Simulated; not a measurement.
# Run report: CH12N2Si, geometry relaxation

- system: CH12N2Si
- method: RKS PBE0-D4/def2-SVP

The input holds or restrains some coordinates. Figures and captions count atoms from 1; the log counts them from 0 in places.

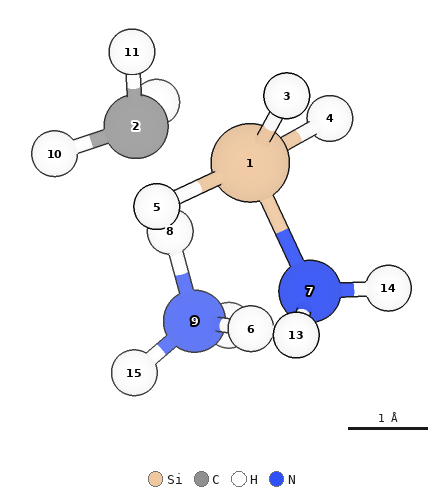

Figure 1. The input geometry (ball-and-stick view, seen at a tilt; atoms are numbered from 1 in the order of the input). Bond lengths as drawn: C–H 1.09 Å, H–N 1.01 to 1.23 Å, H–Si 1.48 to 1.53 Å and N–Si 1.81 Å.

### Results in brief

- outcome: converged under the restraints of the input
- total energy: −12074.4979 eV
- mean-field energy: −12074.2392 eV
- dispersion energy: −0.2587 eV
- SCF solution under orbital rotations: stable
- largest force (length of the vector) at the end, held atoms and coordinates included: 0.988 eV/Å
- dipole moment: 5.03 D
- hardware: 8 threads of Arm Neoverse V2, 23 GiB of memory available, shared host
- wall time: 9 s (CPU time 55 s)
- peak memory: 0.29 GiB

### The input
```yaml
crystal:
  periodic: [false, false, false]
  atoms:
    - {symbol: Si, position_ang: [-0.627700, 0.199200, -1.101700]}
    - {symbol: C, position_ang: [1.383400, -0.500900, -0.778600]}
    - {symbol: H, position_ang: [-1.330700, 0.417500, -2.390000]}
    - {symbol: H, position_ang: [0.001300, 1.590400, -1.086700]}
    - {symbol: H, position_ang: [-1.009600, -1.277100, -1.020900]}
    - {symbol: H, position_ang: [-0.523100, 0.210200, 1.383700]}
    - {symbol: N, position_ang: [-1.594800, 0.573700, 0.377400]}
    - {symbol: H, position_ang: [0.845800, -0.288400, 0.536200]}
    - {symbol: N, position_ang: [0.471400, -0.137400, 1.697100]}
    - {symbol: H, position_ang: [1.633600, -1.530200, -0.505300]}
    - {symbol: H, position_ang: [1.401700, -0.530500, -1.867900]}
    - {symbol: H, position_ang: [2.223300, 0.158300, -0.540500]}
    - {symbol: H, position_ang: [-2.426300, 0.009500, 0.453300]}
    - {symbol: H, position_ang: [-1.880500, 1.539000, 0.423200]}
    - {symbol: H, position_ang: [0.437800, -1.000800, 2.222000]}
    - {symbol: H, position_ang: [0.994200, 0.567700, 2.198800]}
basis:
  gaussian: {orbitals: def2-SVP}
hamiltonian: {xc: pbe0, dispersion: d4}
relax: {f_tol: 0.04, max_steps: 150, escape_saddle: false, constraints: [{distance: [0, 6]}, {distance: [5, 8]}, {distance: [1, 7]}, {distance: [0, 1]}, {distance: [5, 6]}, {distance: [7, 8]}]}
```

Command:
```bash
dft run in.yaml --threads 8 --pin off --events-out ev --progress --plain --max-ram 19148MiB
```

### The program's output
```
Functional definition: PBE0
  name "PBE0"
  cite "Adamo & Barone, J. Chem. Phys. 110, 6158 (1999) doi:10.1063/1.478522"
  cite "Perdew, Burke & Ernzerhof, Phys. Rev. Lett. 77, 3865 (1996) doi:10.1103/PhysRevLett.77.3865"
  parent pbe
  parameter a = 0.25
  parameter kappa = 0.804
  parameter beta = 0.06672455060314922
  exchange = (1 - a)*pbe_x(kappa = kappa, mu = beta*pi^2/3) + a*exact_x
  correlation = pbe_c(beta = beta)
1319 factors; integrals over basis functions are off by at most 4.4e-4 eV
mean field evaluation 1: about -12064.4623 eV, gradient 6.8e1 eV
mean field evaluation 2: about -12059.2743 eV, gradient 8.1e1 eV
mean field evaluation 4: about -12074.1052 eV, gradient 3.1e0 eV
mean field evaluation 8: about -12074.1383 eV, gradient 2.9e-2 eV
mean field -12074.13830731 eV, -443.7163986489 hartree, gradient 1.3e-5 eV, S^2 0.000000; 0 other end points of the search recorded, 0 dependent functions left out
the calculation of the forces begins
reference -12074.13833804 eV, -443.7163997782 hartree; 23, 23 occupied and 97, 97 virtual orbitals, 1319 factors
relax step   1: F+E_penalty+E_count = -12074.39632358 eV  Δ(F+E_penalty+E_count) = +0.000e0 eV  max|allowed force component| = 7.107e-1 eV/Å  Δτ_max = 0.0000 Å  (25 SCF iters, accepted)
  distance Si 0 - N 6 held at 1.806452 Å   reaction = -7.9092e-2 eV/Å
  distance H 5 - N 8 held at 1.099125 Å   reaction = -3.0173e-1 eV/Å
  distance C 1 - H 7 held at 1.436269 Å   reaction = -2.3933e-1 eV/Å
  distance Si 0 - C 1 held at 2.153847 Å   reaction = +3.1493e-1 eV/Å
  distance H 5 - N 6 held at 1.514369 Å   reaction = -3.3802e-1 eV/Å
  distance H 7 - N 8 held at 1.229091 Å   reaction = +4.1312e-1 eV/Å
these checks for a lower state are left out or cut short: starts, cluster_reference, orbital_swaps, neighbouring_geometries, increment
1319 factors; integrals over basis functions are off by at most 4.7e-4 eV
mean field evaluation 16: about -12074.1720 eV, gradient 3.5e0 eV
mean field -12074.21513338 eV, -443.7192219547 hartree, gradient 7.3e-5 eV, S^2 0.000000; 0 other end points of the search recorded, 0 dependent functions left out
[... from here on the field's lines of each further geometry are left out, up to the last ...]
relax step   2: F+E_penalty+E_count = -12074.47333389 eV  Δ(F+E_penalty+E_count) = -7.701e-2 eV  max|allowed force component| = 1.499e-1 eV/Å  Δτ_max = 0.0923 Å  (25 SCF iters, accepted)
relax step   3: F+E_penalty+E_count = -12074.48889605 eV  Δ(F+E_penalty+E_count) = -1.556e-2 eV  max|allowed force component| = 1.190e-1 eV/Å  Δτ_max = 0.0514 Å  (24 SCF iters, accepted)
relax step   4: F+E_penalty+E_count = -12074.49457324 eV  Δ(F+E_penalty+E_count) = -5.677e-3 eV  max|allowed force component| = 9.647e-2 eV/Å  Δτ_max = 0.0539 Å  (25 SCF iters, accepted)
relax step   5: F+E_penalty+E_count = -12074.49742024 eV  Δ(F+E_penalty+E_count) = -2.847e-3 eV  max|allowed force component| = 5.502e-2 eV/Å  Δτ_max = 0.0556 Å  (25 SCF iters, accepted)
relax step   6: F+E_penalty+E_count = -12074.49682084 eV  Δ(F+E_penalty+E_count) = +5.994e-4 eV  max|allowed force component| = 8.194e-2 eV/Å  Δτ_max = 0.0189 Å  (23 SCF iters, rejected (line search))
relax step   7: F+E_penalty+E_count = -12074.49760976 eV  Δ(F+E_penalty+E_count) = -1.895e-4 eV  max|allowed force component| = 7.315e-2 eV/Å  Δτ_max = 0.0094 Å  (22 SCF iters, accepted)
the calculation of the forces begins
reference -12074.23918562 eV, -443.7201058584 hartree; 23, 23 occupied and 97, 97 virtual orbitals, 1319 factors
relax step   8: F+E_penalty+E_count = -12074.49784025 eV  Δ(F+E_penalty+E_count) = -2.305e-4 eV  max|allowed force component| = 1.861e-2 eV/Å  Δτ_max = 0.0131 Å  (23 SCF iters, accepted)
  distance Si 0 - N 6 held at 1.806452 Å   reaction = -5.3472e-1 eV/Å
  distance H 5 - N 8 held at 1.099125 Å   reaction = -7.4822e-1 eV/Å
  distance C 1 - H 7 held at 1.436269 Å   reaction = -6.7395e-1 eV/Å
  distance Si 0 - C 1 held at 2.153847 Å   reaction = +2.2709e-1 eV/Å
  distance H 5 - N 6 held at 1.514369 Å   reaction = -8.4157e-1 eV/Å
  distance H 7 - N 8 held at 1.229091 Å   reaction = -1.6499e-1 eV/Å
1319 factors; integrals over basis functions are off by at most 4.9e-4 eV
mean field evaluation 64: about -12074.2392 eV, gradient 2.6e-2 eV
```

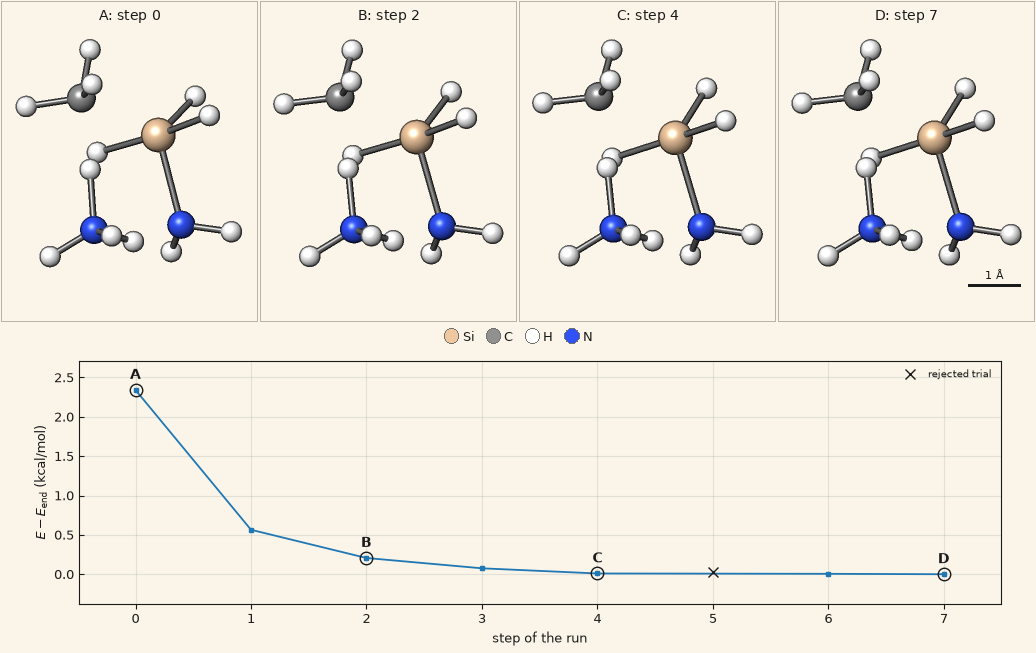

Figure 2. Frames of the restrained relaxation (ball-and-stick view, seen at a tilt) above the curves, on which the letters mark them (the first geometry is step 0 here and step 1 in the log).

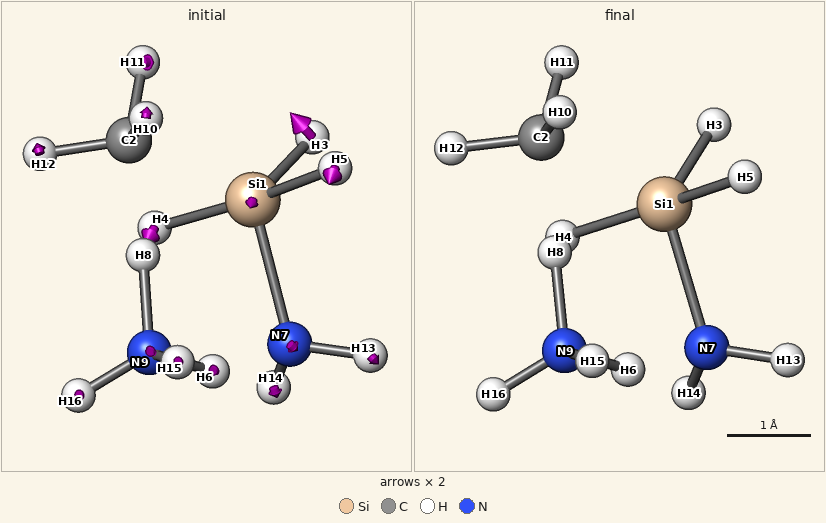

Figure 3. Before (left) and after (right) the restrained relaxation, at one scale (ball-and-stick view, seen at a tilt). The pink arrows give the displacements, magnified 2 times. The energy falls by 2.34 kcal/mol in 7 geometry steps. Largest force component left free by the constraints: 0.71 eV/Å at the start, 0.019 eV/Å at the end. The line search rejected the trial step at point 5 (counted from 0) and went back. The atom that moves furthest after the best rigid fit is H3 (0.22 Å). Largest moves by element: H 0.22 Å, N 0.07 Å, Si 0.07 Å, C 0.03 Å. Among the contacts that change: Si1–H3 1.484 → 1.517 Å, Si1–H4 1.527 → 1.550 Å, N7–H13 1.008 → 1.021 Å, C2–H10 1.094 → 1.105 Å. Among the angles that change: H3–Si1–N7 115.3° → 121.3°, H4–Si1–H5 169.5° → 164.9°, H6–N9–H8 92.6° → 95.6°. (Atoms are counted from 1 in the order of the input.)

```
mean field -12074.23915499 eV, -443.7201047327 hartree, gradient 1.8e-5 eV, S^2 0.000000; 1 other end points of the search recorded, 0 dependent functions left out
the calculation of the forces begins
reference -12074.23918562 eV, -443.7201058584 hartree; 23, 23 occupied and 97, 97 virtual orbitals, 1319 factors
Total energy: -12074.49787088 eV, -443.7296123661 hartree
Atom 0 at    -0.620625     0.198222    -1.033856 Å, force     0.539768    -0.173850    -0.393113 eV/Å
Atom 1 at     1.400999    -0.509054    -0.806137 Å, force     0.045553    -0.028578    -0.643168 eV/Å
Atom 2 at    -1.130678     0.353025    -2.453927 Å, force    -0.008925    -0.017525     0.004118 eV/Å
Atom 3 at     0.042351     1.595776    -0.940959 Å, force     0.001490     0.009226     0.007817 eV/Å
Atom 4 at    -0.978861    -1.300739    -0.875992 Å, force    -0.009559    -0.009833    -0.010564 eV/Å
Atom 5 at    -0.551861     0.217925     1.343127 Å, force    -0.055390     0.039050     0.318545 eV/Å
Atom 6 at    -1.663199     0.596477     0.386603 Å, force    -0.926091     0.324565    -0.114653 eV/Å
Atom 7 at     0.872221    -0.297464     0.512382 Å, force    -0.189293     0.077855     0.460725 eV/Å
Atom 8 at     0.444911    -0.127086     1.652138 Å, force     0.618493    -0.223055     0.358696 eV/Å
Atom 9 at     1.650432    -1.559683    -0.570702 Å, force     0.000538     0.002317     0.001362 eV/Å
Atom 10 at     1.315468    -0.503296    -1.914005 Å, force    -0.003140     0.001911     0.005884 eV/Å
Atom 11 at     2.256082     0.162587    -0.607975 Å, force    -0.005217    -0.003497     0.003108 eV/Å
Atom 12 at    -2.489756     0.007478     0.493166 Å, force    -0.004129     0.002183     0.000528 eV/Å
Atom 13 at    -1.932613     1.578009     0.461222 Å, force    -0.002719    -0.001653     0.004164 eV/Å
Atom 14 at     0.416224    -0.991074     2.189744 Å, force     0.001029     0.000342     0.000732 eV/Å
Atom 15 at     0.968706     0.579098     2.165273 Å, force    -0.002410     0.000543    -0.004181 eV/Å
Dipole moment:     0.086056    -0.012310     1.044088 e Å
```

### Trajectory as extended XYZ (Å, eV, eV/Å), 8 frames, from step=1 to step=8
```
16
Properties=species:S:1:pos:R:3:forces:R:3 step=1 energy=-12074.39632
Si   -0.6277    0.1992   -1.1017    0.3860  -0.1289   0.2222
C     1.3834   -0.5009   -0.7786   -0.1333   0.0452  -0.1861
H    -1.3307    0.4175   -2.3900   -0.2023   0.0546  -0.7105
H     0.0013    1.5904   -1.0867    0.3314   0.2474   0.0551
H    -1.0096   -1.2771   -1.0209    0.1040  -0.3966   0.0703
H    -0.5231    0.2102    1.3837   -0.1205   0.0486   0.1959
N    -1.5948    0.5737    0.3774   -0.4113   0.1451  -0.0520
H     0.8458   -0.2884    0.5362   -0.1230   0.0516   0.7003
N     0.4714   -0.1374    1.6971    0.3200  -0.1164  -0.2768
H     1.6336   -1.5302   -0.5053    0.0126  -0.4164   0.1176
H     1.4017   -0.5305   -1.8679   -0.1381   0.0345  -0.7107
H     2.2233    0.1583   -0.5405    0.2710   0.3207   0.1008
H    -2.4263    0.0095    0.4533   -0.4525  -0.4252   0.0867
H    -1.8805    1.5390    0.4232   -0.0814   0.6167   0.0636
H     0.4378   -1.0008    2.2220    0.0467  -0.2454   0.1658
H     0.9942    0.5677    2.1988    0.1906   0.1644   0.1577
16
Properties=species:S:1:pos:R:3:forces:R:3 step=2 energy=-12074.47333
Si   -0.6322    0.2023   -1.0671    0.5798  -0.2159  -0.3396
C     1.3843   -0.5018   -0.7897    0.1647  -0.0639  -0.4319
H    -1.2823    0.4002   -2.4218    0.0221  -0.0092  -0.1038
H     0.0748    1.5773   -1.0325   -0.1069   0.0872   0.0528
H    -0.9425   -1.3095   -0.9664   -0.1385   0.0000   0.0522
H    -0.5340    0.2144    1.3622   -0.0740   0.0333   0.3222
N    -1.6318    0.5867    0.3877   -0.7761   0.2751  -0.1596
H     0.8658   -0.2964    0.5339   -0.2079   0.0833   0.4808
N     0.4586   -0.1328    1.6820    0.5032  -0.1801   0.0890
H     1.6324   -1.5463   -0.5341    0.0231  -0.1037  -0.0043
H     1.3465   -0.5110   -1.8958   -0.0791   0.0252  -0.1202
H     2.2329    0.1678   -0.5683    0.0848   0.0664  -0.0085
H    -2.4663    0.0087    0.4685   -0.0636  -0.0929   0.0382
H    -1.9137    1.5639    0.4373    0.0080   0.1146   0.0341
H     0.4245   -0.9977    2.2145    0.0188  -0.0409   0.0505
H     0.9830    0.5743    2.1897    0.0417   0.0217   0.0480
16
Properties=species:S:1:pos:R:3:forces:R:3 step=3 energy=-12074.48890
Si   -0.6206    0.1982   -1.0506    0.3895  -0.1442  -0.4671
C     1.3982   -0.5065   -0.7917    0.1626  -0.0736  -0.6490
H    -1.2356    0.3835   -2.4353    0.1190  -0.0399   0.0677
H     0.0579    1.5933   -0.9909   -0.0385  -0.0384   0.0204
H    -0.9661   -1.3105   -0.9255   -0.0029   0.0554   0.0191
H    -0.5411    0.2172    1.3543   -0.0745   0.0329   0.3197
N    -1.6435    0.5909    0.3857   -0.9613   0.3381  -0.1149
H     0.8752   -0.2995    0.5299   -0.2199   0.0863   0.4632
N     0.4522   -0.1306    1.6714    0.6042  -0.2108   0.2906
H     1.6506   -1.5586   -0.5537   -0.0243   0.0622  -0.0334
H     1.3219   -0.5023   -1.9028    0.0095  -0.0022   0.0695
H     2.2553    0.1653   -0.5884   -0.0600  -0.0335  -0.0307
H    -2.4780    0.0065    0.4693    0.0666   0.0276   0.0222
H    -1.9222    1.5730    0.4371    0.0345  -0.0626   0.0232
H     0.4184   -0.9955    2.2080    0.0067   0.0279  -0.0006
H     0.9772    0.5760    2.1833   -0.0114  -0.0251  -0.0001
16
Properties=species:S:1:pos:R:3:forces:R:3 step=4 energy=-12074.49457
Si   -0.6181    0.1985   -1.0389    0.4182  -0.1653  -0.4962
C     1.4019   -0.5088   -0.7975    0.1167  -0.0469  -0.7103
H    -1.1853    0.3667   -2.4453    0.0876  -0.0284   0.0965
H     0.0504    1.5972   -0.9625   -0.0147  -0.0390   0.0107
H    -0.9718   -1.3063   -0.8974    0.0068   0.0390   0.0055
H    -0.5484    0.2199    1.3531   -0.0528   0.0251   0.3080
N    -1.6534    0.5940    0.3876   -0.9905   0.3513  -0.1209
H     0.8714   -0.2987    0.5205   -0.1811   0.0724   0.4498
N     0.4473   -0.1288    1.6615    0.6122  -0.2121   0.3816
H     1.6541   -1.5623   -0.5666   -0.0237   0.0721  -0.0119
H     1.3153   -0.5010   -1.9087    0.0120  -0.0024   0.0915
H     2.2597    0.1637   -0.6011   -0.0597  -0.0431  -0.0108
H    -2.4850    0.0062    0.4771    0.0610   0.0410   0.0150
H    -1.9293    1.5767    0.4451    0.0211  -0.0687   0.0184
H     0.4164   -0.9931    2.1996    0.0018   0.0264  -0.0137
H     0.9746    0.5763    2.1737   -0.0148  -0.0214  -0.0132
16
Properties=species:S:1:pos:R:3:forces:R:3 step=5 energy=-12074.49742
Si   -0.6194    0.1959   -1.0311    0.5096  -0.1575  -0.4429
C     1.4038   -0.5073   -0.8050    0.0227  -0.0601  -0.6871
H    -1.1337    0.3478   -2.4537    0.0207  -0.0047   0.0550
H     0.0457    1.5926   -0.9349   -0.0077   0.0071  -0.0134
H    -0.9843   -1.3026   -0.8746    0.0251   0.0005  -0.0014
H    -0.5516    0.2209    1.3452   -0.0535   0.0262   0.3205
N    -1.6629    0.5974    0.3878   -0.9605   0.3307  -0.1267
H     0.8724   -0.2975    0.5128   -0.1777   0.0679   0.4473
N     0.4445   -0.1277    1.6524    0.6234  -0.2102   0.3959
H     1.6537   -1.5594   -0.5750    0.0080   0.0153   0.0023
H     1.3115   -0.4982   -1.9136    0.0083  -0.0022   0.0376
H     2.2599    0.1647   -0.6109   -0.0229  -0.0105   0.0110
H    -2.4913    0.0090    0.4884    0.0123   0.0154   0.0125
H    -1.9334    1.5797    0.4551    0.0035  -0.0217   0.0102
H     0.4141   -0.9914    2.1908   -0.0040   0.0046  -0.0110
H     0.9709    0.5763    2.1663   -0.0072  -0.0008  -0.0097
16
Properties=species:S:1:pos:R:3:forces:R:3 step=6 energy=-12074.49682 accepted=F
Si   -0.6176    0.2039   -1.0302    0.5132  -0.2537  -0.4117
C     1.4009   -0.5139   -0.8074    0.0407   0.0642  -0.6452
H    -1.1196    0.3475   -2.4540   -0.0139  -0.0003   0.0047
H     0.0332    1.6067   -0.9367    0.0432  -0.0167   0.0139
H    -0.9685   -1.2966   -0.8693   -0.0449  -0.0114  -0.0105
H    -0.5518    0.2209    1.3419   -0.0584   0.0272   0.3254
N    -1.6657    0.5974    0.3875   -0.9218   0.3326  -0.1216
H     0.8712   -0.3020    0.5107   -0.1823   0.0795   0.4551
N     0.4442   -0.1271    1.6499    0.6199  -0.2230   0.3746
H     1.6505   -1.5650   -0.5769   -0.0161  -0.0037   0.0179
H     1.3122   -0.5030   -1.9146    0.0011   0.0001  -0.0052
H     2.2546    0.1578   -0.6079    0.0341  -0.0018  -0.0008
H    -2.4903    0.0055    0.4921   -0.0046  -0.0031   0.0027
H    -1.9383    1.5778    0.4631   -0.0068   0.0087   0.0063
H     0.4135   -0.9885    2.1914   -0.0049  -0.0057  -0.0009
H     0.9711    0.5787    2.1603    0.0015   0.0070  -0.0046
16
Properties=species:S:1:pos:R:3:forces:R:3 step=7 energy=-12074.49761
Si   -0.6166    0.1988   -1.0282    0.4659  -0.2611  -0.4070
C     1.4052   -0.5105   -0.8084    0.0284  -0.0203  -0.6207
H    -1.1344    0.3509   -2.4448    0.0106  -0.0002  -0.0078
H     0.0472    1.5926   -0.9292    0.0124   0.0366  -0.0033
H    -0.9762   -1.3039   -0.8700    0.0086   0.0403  -0.0057
H    -0.5524    0.2221    1.3397   -0.0667   0.0249   0.3288
N    -1.6672    0.5980    0.3861   -0.9254   0.3285  -0.1021
H     0.8726   -0.2987    0.5085   -0.1788   0.0680   0.4511
N     0.4435   -0.1265    1.6473    0.6218  -0.2087   0.3811
H     1.6546   -1.5610   -0.5737    0.0000  -0.0054  -0.0042
H     1.3159   -0.5009   -1.9156    0.0073  -0.0036  -0.0017
H     2.2591    0.1613   -0.6076    0.0068   0.0032  -0.0037
H    -2.4942    0.0091    0.4906    0.0064  -0.0017  -0.0011
H    -1.9379    1.5793    0.4593    0.0021  -0.0001   0.0003
H     0.4115   -0.9894    2.1866    0.0002   0.0014  -0.0026
H     0.9692    0.5789    2.1596    0.0003  -0.0018  -0.0011
16
Properties=species:S:1:pos:R:3:forces:R:3 step=8 energy=-12074.49784
Si   -0.6206    0.1982   -1.0339    0.5398  -0.1739  -0.3931
C     1.4010   -0.5091   -0.8061    0.0456  -0.0286  -0.6432
H    -1.1307    0.3530   -2.4539   -0.0089  -0.0175   0.0041
H     0.0424    1.5958   -0.9410    0.0015   0.0092   0.0078
H    -0.9789   -1.3007   -0.8760   -0.0096  -0.0098  -0.0106
H    -0.5519    0.2179    1.3431   -0.0554   0.0391   0.3185
N    -1.6632    0.5965    0.3866   -0.9261   0.3246  -0.1147
H     0.8722   -0.2975    0.5124   -0.1893   0.0779   0.4607
N     0.4449   -0.1271    1.6521    0.6185  -0.2231   0.3587
H     1.6504   -1.5597   -0.5707    0.0005   0.0023   0.0014
H     1.3155   -0.5033   -1.9140   -0.0031   0.0019   0.0059
H     2.2561    0.1626   -0.6080   -0.0052  -0.0035   0.0031
H    -2.4898    0.0075    0.4932   -0.0041   0.0022   0.0005
H    -1.9326    1.5780    0.4612   -0.0027  -0.0017   0.0042
H     0.4162   -0.9911    2.1897    0.0010   0.0003   0.0007
H     0.9687    0.5791    2.1653   -0.0024   0.0005  -0.0042
```
